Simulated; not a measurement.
## Energy of GaP along a shift of atoms along one path

System: GaP (P6₃mc, 4 atoms in the cell).
Method: DFT PBEsol, scalar-relativistic, plane waves, PAW, PAW set soft_1, no spin polarisation.

The 7 runs differ only in the geometry, by a shift of atoms along one path in a fixed cell. The shift s is measured from run 4: Ga1 moves along the Cartesian direction (0.00, 0.00, 1.00), and Ga2 with it in fixed proportion. The structure derives from a Materials Project entry.

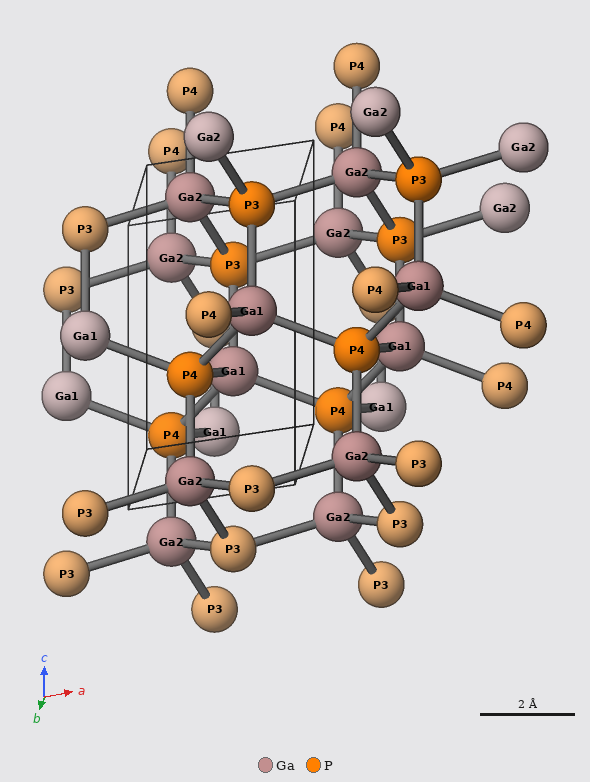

Figure 1. The structure of run 4 (ball-and-stick view of the cell of the calculation, repeated 2 × 2 × 1, seen at an oblique angle; neighbours outside the cell are drawn fainter; atoms are numbered from 1 in the order of the input).

### Input of run 4
```yaml
crystal:
  lattice:
    - [3.89186617, 0.0, 0.0]
    - [-1.945933085, 3.3704549713, 0.0]
    - [0.0, 0.0, 6.4156203726]
  atoms:
    - { symbol: Ga, position: [0.6666666667, 0.3333333333, 0.5000605431] }
    - { symbol: Ga, position: [0.3333333333, 0.6666666667, 6.05431e-05] }
    - { symbol: P, position: [0.6666666667, 0.3333333333, 0.8739394569] }
    - { symbol: P, position: [0.3333333333, 0.6666666667, 0.3739394569] }
basis:
  ecutwfc: 420
kpoints:
  mp_grid: { grid: [9, 9, 4] }
hamiltonian:
  xc: pbesol
  pseudopotentials: { kind: paw, paw: { folder: soft_1 } }
scf:
  occupations: { method: gaussian, width: 0.05 }
output:
  forces: true
  stress: true
  eigenvalues: true
```

Command:
```bash
dft run input.yaml --threads 1 --pin off --max-ram 2048MiB --backend cpu --events-out ev --progress --plain --runs-dir out
```

Lattice vectors (Å) and fractional positions of run 4:
```
   3.891866    0.000000    0.000000
  -1.945933    3.370455    0.000000
   0.000000    0.000000    6.415620
Ga  0.666667  0.333333  0.500061
Ga  0.333333  0.666667  0.000061
P   0.666667  0.333333  0.873939
P   0.333333  0.666667  0.373939
```

Run 6 differs from it as follows:
```diff
-    - { symbol: Ga, position: [0.6666666667, 0.3333333333, 0.5000605431] }
-    - { symbol: Ga, position: [0.3333333333, 0.6666666667, 6.05431e-05] }
+    - { symbol: Ga, position: [0.6666666667, 0.3333333333, 0.5298130419] }
+    - { symbol: Ga, position: [0.3333333333, 0.6666666667, 0.0298130419] }
```

### Results, with one run withheld

```tsv
run	shift s of Ga1 (Å)	free energy per atom, from the lowest run given (meV)	pressure (GPa)	gap on the mesh (eV)	force along the path (eV/Å)
1	−0.2863	125.58	−1.54	0.10	2.840
2	−0.1909	62.93	−2.43	0.42	2.342
3	−0.0954	17.36	−3.13	0.84	1.400
4	0.0000	0.00	−3.49	1.18	−0.031
5	0.0954	23.16	−3.28	1.24	−2.008
6	0.1909	?	?	?	?
7	0.2863	250.00	−0.14	0.85	−8.027
```

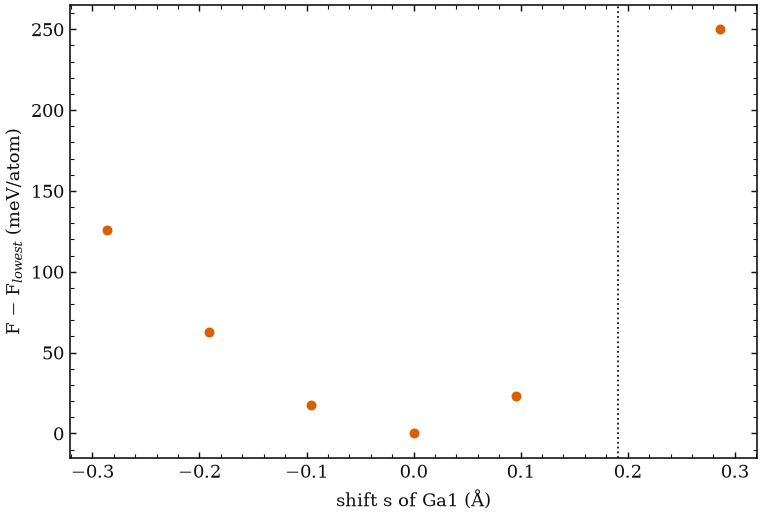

Figure 2. Free energy per atom of the runs given; the dotted line marks run 6.

What should run 6 give?

A cubic polynomial in the coordinate, fitted to the 6 runs given, misses them by at most 0.56 meV per atom. With x = s + 0.0318, it reads F = 1.367 − 127.19 x + 2055.5 x² + 2517.5 x³ (meV per atom). At run 6 it gives 102.79 meV per atom, and the run itself gives 100.87. The slope of the fit gives a force −dF/ds of −4.652 eV/Å along the path (summed over the atoms that move), and the printed forces give −4.622 eV/Å. The fit has its minimum at s = −0.0024 Å. So low a polynomial doesn't follow these energies more closely. The gap on the mesh lies between 0.10 eV (run 1) and 1.24 eV (run 5); run 6 has 1.10 eV. These are gaps of this functional on this mesh, which can miss the band edges; they aren't the measured gap.

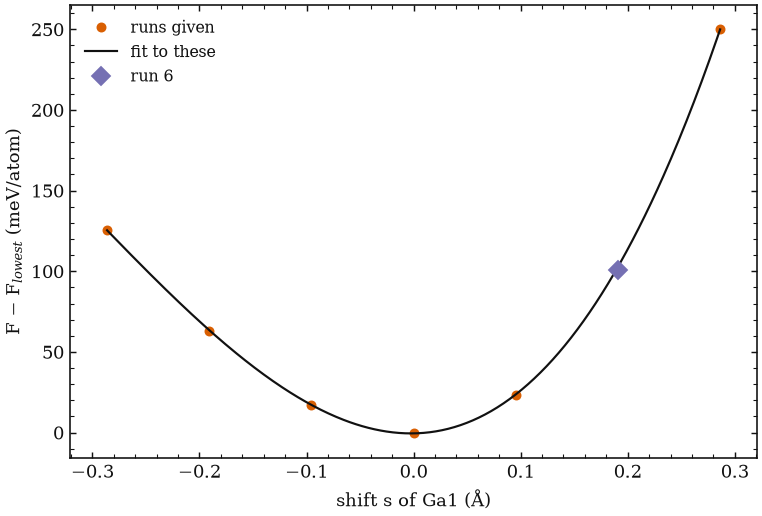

Figure 3. The fit and the withheld run.

### Output, shortened to warnings, some set-up lines, iterations and results (run 6)
```
Warning: [file] the record states the generating functional pbe (its physics header spells it `PBE`), which answers neither for hamiltonian.xc's functional nor for the pbesol family's — results may be inconsistent (PPs are generated against a specific XC)
Warning: [file] the record states the generating functional pbe (its physics header spells it `PBE`), which answers neither for hamiltonian.xc's functional nor for the pbesol family's — results may be inconsistent (PPs are generated against a specific XC)
Basis set: ecut = 420 eV, 1677 PW (Γ), exchange–correlation on 54×54×90 points (8 copies of the dense FFT grid, shifted against one another)
Symmetry: 12 space group operations
k-points: 36 of 324 (time reversal used)
Initial density: superposition of atomic densities (chi_scale 0.1, normalization cell, long waves kept (reshape's long-wave potential 0.00 eV rms))
[...]
SCF iter   1: F=—  HF=-8967.963159 eV  |F-HF|=—  |Δ(HF+E_count)|=         —  Δρ=4.34e-2  dr2=1.26e0  ethr=3.10e-3  ⟨swp⟩=6.6  Hψ=4116  notcnv=0
SCF iter   2: F=—  HF=-8967.712823 eV  |F-HF|=—  |Δ(HF+E_count)|=   2.50e-1  Δρ=2.48e-2  dr2=3.58e-1  ethr=3.10e-3  ⟨swp⟩=2.0  Hψ=1224  notcnv=0
SCF iter   3: F=—  HF=-8967.658334 eV  |F-HF|=—  |Δ(HF+E_count)|=   5.45e-2  Δρ=4.96e-3  dr2=2.15e-2  ethr=9.94e-4  ⟨swp⟩=2.1  Hψ=1473  notcnv=0
SCF iter   4: F=—  HF=-8967.641947 eV  |F-HF|=—  |Δ(HF+E_count)|=   1.64e-2  Δρ=1.92e-3  dr2=4.91e-3  ethr=5.98e-5  ⟨swp⟩=2.0  Hψ=1584  notcnv=0
SCF iter   5: F=—  HF=-8967.641999 eV  |F-HF|=—  |Δ(HF+E_count)|=   5.24e-5  Δρ=8.21e-4  dr2=7.06e-4  ethr=1.36e-5  ⟨swp⟩=2.1  Hψ=1430  notcnv=0
SCF iter   6: F=—  HF=-8967.642620 eV  |F-HF|=—  |Δ(HF+E_count)|=   6.20e-4  Δρ=1.02e-4  dr2=1.16e-5  ethr=1.96e-6  ⟨swp⟩=2.4  Hψ=1230  notcnv=0
SCF iter   7: F=—  HF=-8967.642639 eV  |F-HF|=—  |Δ(HF+E_count)|=   1.90e-5  Δρ=2.91e-5  dr2=6.64e-7  ethr=3.23e-8  ⟨swp⟩=2.6  Hψ=1435  notcnv=0
SCF iter   8: F=-8967.642640 eV  HF=-8967.642640 eV  |F-HF|=2.95e-8  |Δ(HF+E_count)|=   1.62e-6  Δρ=4.86e-6  dr2=2.26e-8  ethr=2.78e-10  ⟨swp⟩=7.8  Hψ=3981  notcnv=0
SCF 1 converged in 8 iterations: F = -8967.642640 eV  dr2 = 2.26e-8
SCF converged after 8 iterations
Free energy (F): -8967.642640 eV
Harris-Foulkes:  -8967.642640 eV  (|F-HF|=2.95e-8)
Internal energy: -8967.642640 eV  (E = F + TS)
E sigma→0 (E₀):  -8967.642640 eV
Fermi energy:    7.431217 eV
--- Per-component energies (eV) ---
  E_band       = -137.025758
  E_kinetic    = 359.260698
  E_local      = -3412.257979  (includes V_loc(G=0)·N_el)
  E_nonlocal   = -118.868304
  E_hartree    = 2049.090622
  E_xc         = -269.077437
  E_vxc        = -233.069983  (∫ρ·V_xc dr)
  E_paw        = -4990.963981  (= ΣΔE_a)
  E_vpaw       = -830.270195  (= ΣTr[D̂ρ^β])
  E_aug_tail   = -0.000453  (compensation charges beyond the density's cutoff)
  E_ewald      = -2586.643958
  E_core_change = 1.818150  (= ΣΔE_core)
  E_smearing   = -0.000000  (= −TS)
  E_closure    = -0.000000  (closes the sum)
  Σ components = -8967.642640   (vs F -8967.642640, Δ=0.00e0)
--- Forces (eV/Å), atoms counted from 1 ---
  atom   1  Ga    -0.00000000     0.00000000    -2.31112147
  atom   2  Ga    -0.00000000    -0.00000000    -2.31112147
  atom   3  P      0.00000000    -0.00000000     2.31112133
  atom   4  P      0.00000000     0.00000000     2.31112133
  max |Σ_I F_I| component: 2.76e-7 eV/Å
--- Stress (GPa, compression-positive) ---
       -5.750559      -0.000000       0.000000
       -0.000000      -5.750559       0.000000
        0.000000       0.000000       4.696729
  P = ⅓ Tr σ = -2.2681 GPa (-22.681 kbar)
```

The program warns: the PAW datasets were made with another functional.

Run times: 7 timed runs behind this (PBEsol single point; inputs of 4 atoms) took 12 to 13 s of wall time each (median 12 s), on one thread of Arm Neoverse N1. The hosts were shared, so the times are rough. The program was a development build.
